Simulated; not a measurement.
# Field-gradient calculation of LiTi$_{2}$P$_{4}$H$_{3}$O$_{16}$ (part 1 of 2)

LiTi$_{2}$P$_{4}$H$_{3}$O$_{16}$ (P1, 26 atoms in the cell), computed with DFT, r2SCAN, plane-wave PAW, default files, scalar-relativistic, no spin polarisation.

The structure derives from a Materials Project entry. It belongs to a series of runs on one base structure; here: functional r2SCAN. Figures and captions count atoms from 1; the log counts them from 0 in places.

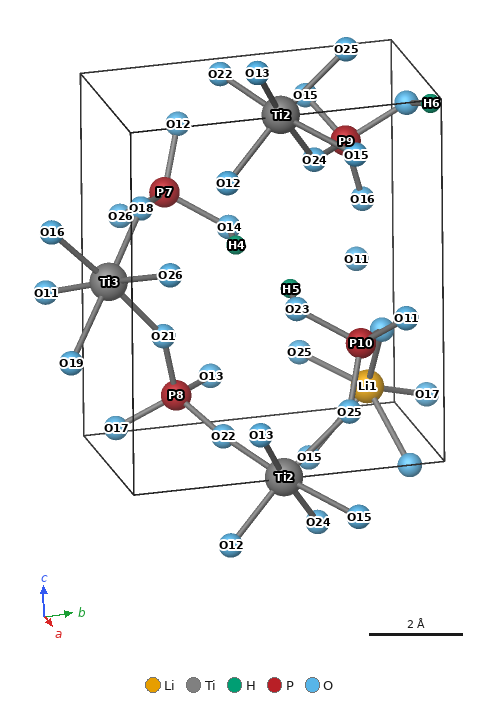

The input geometry (ball-and-stick view of the cell of the calculation, seen slightly off an axis; bonded neighbours outside the cell are drawn too; atoms are numbered from 1 in the order of the input).

**Results in brief**

- outcome: converged
- space group (tolerance 0.01 Å): P1 (1)
- electrons treated: 146
- free energy: −17415.5758 eV
- Fermi energy: 4.370 eV
- gap on the k-point mesh: 2.96 eV
- pressure: −5.20 GPa
- field gradient V_zz (10²¹ V/m²): Li 0.12, Ti −2.61, Ti 4.73, H 3.95, H 3.98, H 2.50, P 2.28, P −3.26 (the first 8 of 26 sites)
- largest force (length of the vector): 0.906 eV/Å
- hardware: 1 thread of Arm Neoverse V1, 24 GiB of memory available, shared host
- wall time: 3.9 min
- peak memory: 1.3 GiB

**Remarks**

The cell is under a tension of 5.2 GPa at this level, so it is not at its equilibrium volume.

**Input**
```yaml
crystal:
  lattice:
    - [5.021724, 0.0, 0.0]
    - [-1.577019, 7.25756, 0.0]
    - [-0.33109, -0.098988, 8.060824]
  atoms:
    - { symbol: Li, position: [0.393222, 0.850656, 0.121266] }
    - { symbol: Ti, position: [0.984683, 0.485869, 0.001846] }
    - { symbol: Ti, position: [0.493887, 0.006102, 0.505179] }
    - { symbol: H, position: [0.407202, 0.429977, 0.553069] }
    - { symbol: H, position: [0.596071, 0.573518, 0.450659] }
    - { symbol: H, position: [0.938533, 0.975577, 0.980346] }
    - { symbol: P, position: [0.100654, 0.250678, 0.66522] }
    - { symbol: P, position: [0.388378, 0.236529, 0.153067] }
    - { symbol: P, position: [0.607086, 0.753876, 0.843978] }
    - { symbol: P, position: [0.896415, 0.751287, 0.332234] }
    - { symbol: O, position: [0.14611, 0.858565, 0.432327] }
    - { symbol: O, position: [0.030135, 0.306044, 0.837513] }
    - { symbol: O, position: [0.200532, 0.377549, 0.162958] }
    - { symbol: O, position: [0.21874, 0.436948, 0.571403] }
    - { symbol: O, position: [0.348485, 0.667322, 0.935031] }
    - { symbol: O, position: [0.541912, 0.816684, 0.666931] }
    - { symbol: O, position: [0.256397, 0.062974, 0.057404] }
    - { symbol: O, position: [0.326314, 0.138252, 0.667853] }
    - { symbol: O, position: [0.661916, 0.856623, 0.321691] }
    - { symbol: O, position: [0.736465, 0.930348, 0.953331] }
    - { symbol: O, position: [0.466877, 0.184594, 0.334142] }
    - { symbol: O, position: [0.656828, 0.344439, 0.073996] }
    - { symbol: O, position: [0.780721, 0.564053, 0.425189] }
    - { symbol: O, position: [0.804201, 0.621293, 0.835909] }
    - { symbol: O, position: [0.991636, 0.697051, 0.16443] }
    - { symbol: O, position: [0.846848, 0.147937, 0.567792] }
kpoints:
  mp_grid: { grid: [4, 3, 3] }
scf:
  occupations: { method: fermi_dirac, width: 0.02 }
hamiltonian:
  xc: r2scan
  pseudopotentials: { kind: paw }
output:
  forces: true
  stress: true
  populations: true
  efg:
    quadrupole_moments_barn: { Li: -0.0401, Ti: 0.247, H: 0.00285783, O: -0.02558 }
    contact_densities: true
```

Launched with:
```bash
dft run input.yaml --threads 1 --pin off --max-ram 2560MiB --backend cpu --events-out ev --progress --plain --runs-dir out
```

**Output**
```
Engine: dft, aarch64-unknown-linux-gnu
Pseudopotentials: kind: paw
Pseudopotential: Li, paw, valence charge 3, recommended cutoff 500 eV (meta_gga), Li.paw
Pseudopotential: Ti, paw, valence charge 12, recommended cutoff 500 eV (meta_gga), Ti.paw
Pseudopotential: H, paw, valence charge 1, recommended cutoff 500 eV (meta_gga), H.paw
Pseudopotential: P, paw, valence charge 5, recommended cutoff 500 eV (meta_gga), P.paw
Pseudopotential: O, paw, valence charge 6, recommended cutoff 500 eV (meta_gga), O.paw
Functional definition: r2SCAN
  parameter k0 = 0.174
  parameter k1 = 0.065
  parameter a1 = 4.9479
  exchange = r2scan_x(k0 = k0, k1 = k1, a1 = a1)
  correlation = r2scan_c
Crystal: 26 atoms, lattice volume = 293.780 Å³
Basis set: ecut = 500 eV, 7457 PW (Γ), exchange–correlation on 160×240×240 points (64 copies of the dense FFT grid, shifted against one another)
Bands: 99, of which v1, the nominal top of the filled ones, is band 73 counted from 1 (72 counted from 0)
Symmetry: 1 space group operations
Space group: P1 (ITA 1), of the structure as read, at distance tolerance 6.6e-5 Å
k-points: 19 of 36 (time reversal used)
Non-local potential: Li, projectors of the file, l = 0: 3, l = 1: 2, l = 2: 1
Non-local potential: Ti, projectors of the file, l = 0: 3, l = 1: 2, l = 2: 3, l = 3: 1
Non-local potential: H, projectors of the file, l = 0: 2, l = 1: 1
Non-local potential: P, projectors of the file, l = 0: 2, l = 1: 2, l = 2: 2
Non-local potential: O, projectors of the file, l = 0: 2, l = 1: 2, l = 2: 1
PAW form: soft (Blöchl's): semilocal exchange-correlation on the pseudo side does not see the compensation charge
PAW frozen core: Ti, regenerated for the run's functional (the file was generated under x = pbe(κ = 0.804, μ = 0.2195149727645171), c = pbe(β = 0.06672455060314922))
PAW frozen core: P, regenerated for the run's functional (the file was generated under x = pbe(κ = 0.804, μ = 0.2195149727645171), c = pbe(β = 0.06672455060314922))
PAW frozen core: O, regenerated for the run's functional (the file was generated under x = pbe(κ = 0.804, μ = 0.2195149727645171), c = pbe(β = 0.06672455060314922))
PAW one-centre angular grid: Li, 302 points (default); XC on 327 of its mesh's 2665 points in the sphere
PAW one-centre angular grid: Ti, 590 points (default); XC on 160 Gauss nodes
PAW one-centre angular grid: H, 302 points (default); XC on 160 Gauss nodes
PAW one-centre angular grid: P, 302 points (default); XC on 160 Gauss nodes
PAW one-centre angular grid: O, 302 points (default); XC on 160 Gauss nodes
Initial density: superposition of atomic densities (neutral atoms: chi_scale 0, normalization atom), corrected by the library's trained network
Initial wavefunctions: pseudopotential atomic-orbital guess
Functional: x = r2scan, c = r2scan; τ floored in thin density (d = 2e-4 eV/Å³)
SCF iter   1: F=—  HF=-17415.318734 eV  |F-HF|=—  |Δ(HF+E_count)|=         —  Δρ=1.39e-2  dr2=7.14e-1  dr2_τ=2.09e0  ethr=1.77e-3  ⟨swp⟩=7.1  Hψ=9404  notcnv=0  defer=113
preconditioner: auto → Resta (q_TF=auto, 2.428 Å⁻¹)  ε∞=3.5  [insulator: Δε(μ)=3.461 eV  Ē_g=15.594 eV  σ=0.020 eV  W_gap=1.00  n_scr=64 (ndim 8)  ℏωp=24.5 eV  f_vac=0.135  D(μ)=0.00/eV (n_scr^D=0)  ε∞_Penn≈3.5]
SCF iter   2: F=—  HF=-17415.597843 eV  |F-HF|=—  |Δ(HF+E_count)|=   2.79e-1  Δρ=7.91e-3  dr2=1.54e-1  dr2_τ=3.31e-2  ethr=4.89e-4  ⟨swp⟩=3.0  Hψ=3772  notcnv=0  defer=356
SCF iter   3: F=—  HF=-17415.579384 eV  |F-HF|=—  |Δ(HF+E_count)|=   1.85e-2  Δρ=3.51e-3  dr2=2.69e-2  dr2_τ=1.75e-3  ethr=1.06e-4  ⟨swp⟩=3.3  Hψ=2772  notcnv=0  defer=356
SCF iter   4: F=—  HF=-17415.576246 eV  |F-HF|=—  |Δ(HF+E_count)|=   3.14e-3  Δρ=1.20e-3  dr2=3.78e-3  dr2_τ=5.39e-4  ethr=1.85e-5  ⟨swp⟩=3.0  Hψ=2689  notcnv=0  defer=356
SCF iter   5: F=—  HF=-17415.575839 eV  |F-HF|=—  |Δ(HF+E_count)|=   4.07e-4  Δρ=3.76e-4  dr2=4.15e-4  dr2_τ=5.05e-5  ethr=2.59e-6  ⟨swp⟩=2.0  Hψ=2762  notcnv=0  defer=356
SCF iter   6: F=—  HF=-17415.575833 eV  |F-HF|=—  |Δ(HF+E_count)|=   5.83e-6  Δρ=1.77e-4  dr2=1.18e-4  dr2_τ=9.25e-6  ethr=2.84e-7  ⟨swp⟩=2.0  Hψ=3039  notcnv=0  defer=356
SCF iter   7: F=—  HF=-17415.575840 eV  |F-HF|=—  |Δ(HF+E_count)|=   6.66e-6  Δρ=8.14e-5  dr2=2.80e-5  dr2_τ=1.37e-6  ethr=8.10e-8  ⟨swp⟩=2.4  Hψ=2856  notcnv=0  defer=356
SCF iter   8: F=—  HF=-17415.575844 eV  |F-HF|=—  |Δ(HF+E_count)|=   3.89e-6  Δρ=2.22e-5  dr2=1.59e-6  dr2_τ=1.68e-7  ethr=1.92e-8  ⟨swp⟩=2.4  Hψ=3071  notcnv=0  defer=356
SCF iter   9: F=—  HF=-17415.575845 eV  |F-HF|=—  |Δ(HF+E_count)|=   6.97e-7  Δρ=1.15e-5  dr2=4.27e-7  dr2_τ=4.44e-8  ethr=1.09e-9  ⟨swp⟩=2.0  Hψ=2606  notcnv=0  defer=356
SCF iter  10: F=-17415.575845 eV  HF=-17415.575845 eV  |F-HF|=1.40e-8  |Δ(HF+E_count)|=   6.60e-8  Δρ=2.85e-6  dr2=2.36e-8  dr2_τ=2.44e-9  ethr=6.85e-11  ⟨swp⟩=14.5  Hψ=11333  notcnv=0
SCF 1 converged in 10 iterations: F = -17415.575845 eV  dr2 = 2.36e-8
  greatest PAW one-centre occupation: 1.000 electrons in one spin orbital (limit 2), on the Ti atom at site 2 (counted from 0), in its partial waves of l = 0
```

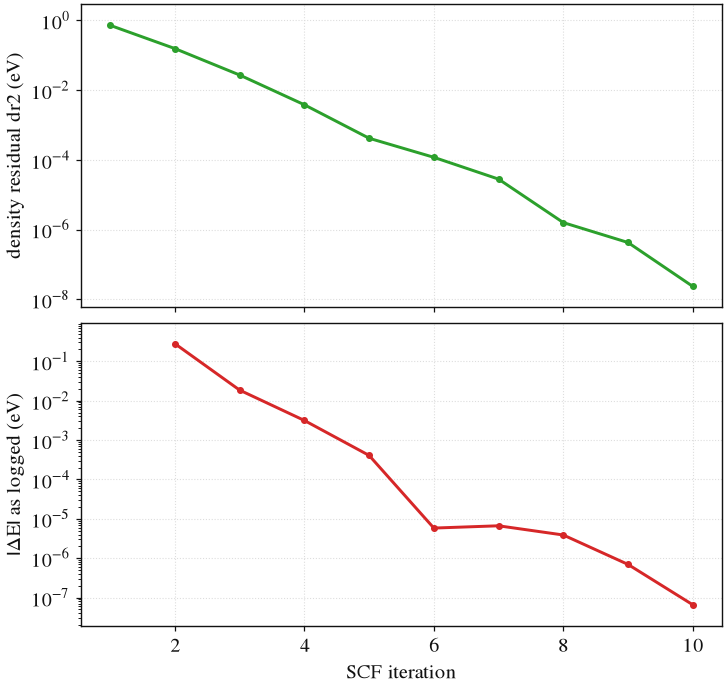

Convergence of the self-consistent field: density residual dr2 and size of the energy change against the SCF iteration. The residual falls at every step.

```
SCF converged after 10 iterations
Free energy (F): -17415.575845 eV
Harris-Foulkes:  -17415.575845 eV  (|F-HF|=1.40e-8)
Internal energy: -17415.575845 eV  (E = F + TS)
E sigma→0 (E₀):  -17415.575845 eV
Fermi energy:    4.370123 eV
--- Per-component energies (eV) ---
  E_band       = -1283.748306
  E_kinetic    = 3758.406317
  E_local      = -10624.726495  (includes V_loc(G=0)·N_el)
  E_nonlocal   = 849.676204
  E_hartree    = 3935.848186
  E_xc         = -1639.446889
  E_vxc        = -2290.809412  (∫ρ·V_xc dr)
  E_paw        = -6998.614269  (= ΣΔE_a)
  E_vpaw       = -997.402736  (= ΣTr[D̂ρ^β])
  E_aug_tail   = 0.015806  (compensation charges beyond the density's cutoff)
  E_vtau       = 149.393171  (kinetic-family band-sum trace: ∫τ·v_τ [+ j·A + Jᵃ·Aᵃ] dr)
  E_ewald      = -6695.353367
  E_core_change = -1.381338  (= ΣΔE_core)
  E_smearing   = -0.000000  (= −TS)
  E_closure    = 0.000000  (closes the sum)
  Σ components = -17415.575845   (vs F -17415.575845, Δ=0.00e0)
--- Forces (eV/Å), atoms counted from 1 ---
  atom   1  Li    -0.01042089     0.07211490    -0.06642479
  atom   2  Ti    -0.05235366    -0.15992148     0.06456683
  atom   3  Ti    -0.04605197     0.10617625     0.04257767
  atom   4  H     -0.52852542    -0.15155780     0.16545102
  atom   5  H      0.50336791     0.15370044    -0.18108300
  atom   6  H     -0.43263661    -0.22965844    -0.14598683
  atom   7  P      0.04256730    -0.15570279    -0.14851954
  atom   8  P      0.00665046    -0.05584858     0.08622504
  atom   9  P     -0.01672297     0.00611365    -0.12247038
  atom  10  P      0.02363394     0.11582372     0.11542978
  atom  11  O     -0.21914069    -0.17154220    -0.24360664
  atom  12  O      0.09131364     0.10101478    -0.19427864
  atom  13  O      0.25327782    -0.12785574    -0.22671504
  atom  14  O      0.77604126    -0.46106735     0.07578288
  atom  15  O      0.23334726     0.12280028    -0.19140561
  atom  16  O      0.14127502    -0.05788384     0.32604583
  atom  17  O      0.16277142     0.45350831     0.36259878
  atom  18  O     -0.41689709     0.13046062    -0.14484180
  atom  19  O      0.44301481    -0.14839670     0.08965256
  atom  20  O      0.27058284    -0.23352712    -0.16950086
  atom  21  O     -0.15797346     0.00357336    -0.25619405
  atom  22  O     -0.06647330    -0.06308118     0.10199386
  atom  23  O     -0.71111487     0.48123822    -0.04844365
  atom  24  O     -0.32498477     0.14853924     0.19904799
  atom  25  O     -0.16314612    -0.05619712     0.24841138
  atom  26  O      0.19863043     0.17726056     0.26170561
  max |Σ_I F_I| component: 8.40e-5 eV/Å
--- Stress (GPa, compression-positive) ---
       -5.811897       0.036900      -0.101771
        0.036908      -4.885246      -0.100341
       -0.101760      -0.100357      -4.896649
  P = ⅓ Tr σ = -5.1979 GPa (-51.979 kbar)
```
